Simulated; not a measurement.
# H3O (doublet): inputs that go wrong at distance H1–H2 along a hydrogen transfer = 0.693 Å

2 inputs are run for H3O (doublet) as typed; the log has to tell whether the result can be used and what must change.

The runs use an electronic-structure code, Gaussian basis; the settings change from run to run.

**1. What is computed**

The geometry derives from fragments relaxed apart (PBE0/def2-TZVP) and kept rigid, so it is no stationary point. A hydrogen atom is moved between rigid fragments.

4 atoms, charge 0, spin multiplicity 2.

Atoms are counted from 1 here; the program's logs count them from 0.

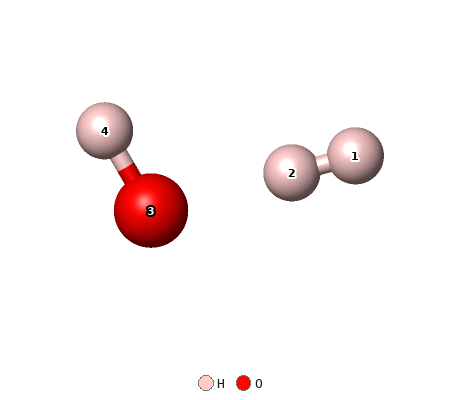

The geometry (hydrogen pink, oxygen red); atoms are numbered from 1 in the order of the file.

**2. Attempt 1**

in.yaml

```yaml
crystal:
  periodic: [false, false, false]
  atoms:
    - {symbol: H, position_ang: [-2.042857, 0.049803, 0.000000]}
    - {symbol: H, position_ang: [-1.349857, 0.049803, 0.000000]}
    - {symbol: O, position_ang: [0.186143, 0.049803, 0.000000]}
    - {symbol: H, position_ang: [0.438002, -0.890147, 0.000000]}
basis:
  gaussian: {orbitals: 6-31G}
magnetization: {spin_polarized: false, initial_magnetization: 1}
correlation: {active_space: {window: {electrons: 1, orbitals: 2}, states: [{multiplicity: 2, weights: [1, 1, 1, 1]}], root: 3}}
accuracy: high
scf: {lower_state_search: off}
```

The run is started by

```sh
$ dft run in.yaml --threads 1 --pin off --events-out ev --progress --plain --max-ram 2393MiB
```

What it wrote:

```text
Functional definition: HF
  name "HF"
  cite "Fock, Z. Phys. 61, 126 (1930) doi:10.1007/BF01340294"
  parent pbe
  exchange = exact_x
  correlation = 0
these checks for a lower state are left out or cut short: stability, starts, cluster_reference, orbital_swaps, neighbouring_geometries, increment
280 factors; integrals over basis functions are off by at most 5.8e-9 eV
mean field evaluation 1: about -2078.4780 eV, gradient 2.1e1 eV
mean field evaluation 2: about -2078.4776 eV, gradient 2.1e1 eV
mean field evaluation 4: about -2080.6464 eV, gradient 2.8e0 eV
mean field evaluation 8: about -2080.7450 eV, gradient 4.7e-3 eV
mean field -2080.74497149 eV, -76.4659673228 hartree, gradient 2.9e-8 eV, S^2 0.750000; 0 other end points of the search recorded, 0 dependent functions left out
reference -2080.74497149 eV, -76.4659673228 hartree; 6, 5 occupied and 9, 10 virtual orbitals, 280 factors
Error: 4 states are sought, and the space of determinants holds 2 states of this symmetry and spin
```

It took 0.09 s on 1 thread of Arm Neoverse V1, shared host.

What is wrong: The run stopped with an error. It says: «4 states are sought, and the space of determinants holds 2 states of this symmetry and spin». Cure: ask for fewer states or enlarge the space.

**3. Attempt 2**

in.yaml

```yaml
crystal:
  periodic: [false, false, false]
  atoms:
    - {symbol: H, position_ang: [-2.042857, 0.049803, 0.000000]}
    - {symbol: H, position_ang: [-1.349857, 0.049803, 0.000000]}
    - {symbol: O, position_ang: [0.186143, 0.049803, 0.000000]}
    - {symbol: H, position_ang: [0.438002, -0.890147, 0.000000]}
basis:
  gaussian: {orbitals: "6-31++G**"}
magnetization: {spin_polarized: false, initial_magnetization: 1}
correlation: {active_space: {window: {electrons: 5, orbitals: 3}, states: [{multiplicity: 2, weights: [1, 1, 1, 0.5]}]}}
accuracy: high
output: {forces: true}
```

The command is unchanged.

What it wrote:

```text
Functional definition: HF
  name "HF"
  cite "Fock, Z. Phys. 61, 126 (1930) doi:10.1007/BF01340294"
  parent pbe
  exchange = exact_x
  correlation = 0
653 factors; integrals over basis functions are off by at most 3.2e-9 eV
mean field evaluation 1: about -2079.1080 eV, gradient 2.3e1 eV
mean field evaluation 2: about -2079.1096 eV, gradient 2.3e1 eV
mean field evaluation 4: about -2081.4599 eV, gradient 3.2e0 eV
mean field evaluation 8: about -2081.5852 eV, gradient 1.5e-1 eV
mean field evaluation 16: about -2081.2715 eV, gradient 1.0e-1 eV
mean field evaluation 32: about -2081.4096 eV, gradient 2.3e0 eV
mean field -2081.58572755 eV, -76.4968645381 hartree, gradient 3.5e-8 eV, S^2 0.750000; 6 other end points of the search recorded, 0 dependent functions left out
reference -2081.58572755 eV, -76.4968645381 hartree; 6, 5 occupied and 31, 32 virtual orbitals, 653 factors
Error: 4 states are sought, and the space of determinants holds 3 states of this symmetry and spin
```

It took 0.33 s on 1 thread of Arm Neoverse V1, shared host.

**Diagnosis.** The run stopped with an error. It says: «4 states are sought, and the space of determinants holds 3 states of this symmetry and spin». Cure: ask for fewer states or enlarge the space.

**4. Summary**

```csv
attempt,level,ended,cause,time
1,"CASSCF(1,2)/6-31G",stopped by an error,"4 states are sought, and the space of determinants holds 2 states of this symmetry and spin",0.09 s
2,"CASSCF(5,3)/6-31++G**",stopped by an error,"4 states are sought, and the space of determinants holds 3 states of this symmetry and spin",0.33 s
```

2 stopped by an error.
